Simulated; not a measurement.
# Hg interstitial in Al₂HgS₄: how the atoms around it move

A Hg interstitial in Al₂HgS₄, a crystal with space group Fd3̄m: neutral, in a supercell of 57 atoms. The atoms were relaxed with LDA.

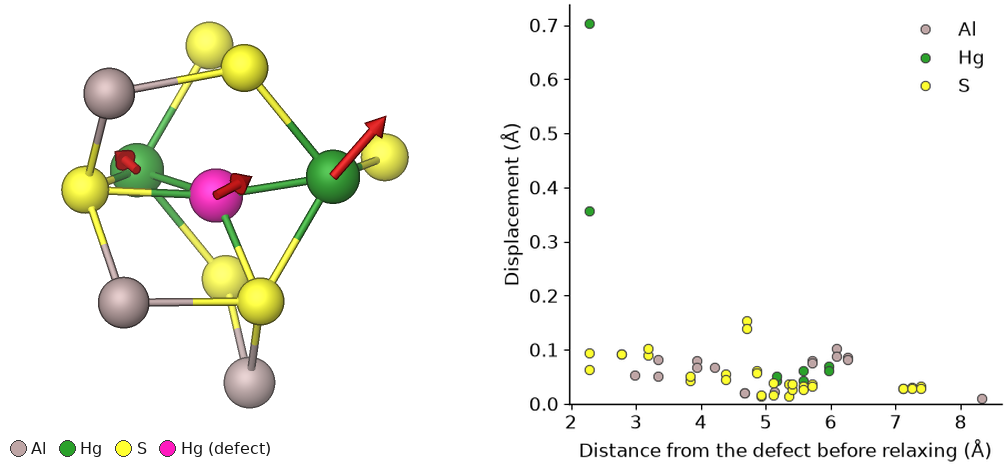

Left: the surroundings of the defect before relaxing, with arrows 2 times as long as the displacements. Right: how far each other atom moves.

The nearest neighbours of the Hg atom are two S and two Hg. Their distance from it grows from 2.29 to 2.64 Å on average. They don't all do so alike: afterwards they lie between 2.53 and 2.74 Å away. Two S from farther out come as near as that, 2.74–2.86 Å away. Hg itself leaves the site's centre by 0.43 Å. The largest displacement of another atom is 0.70 Å; beyond 5.1 Å, half the shortest distance between a defect and its periodic image, no atom moves by more than 0.11 Å.

Measured cost: 62 s on 4 threads of Arm Neoverse V2, shared host (relaxation of atoms, LDA, Al16Hg9S32, 57 atoms, k-mesh 1×1×1, cutoff 420 eV).
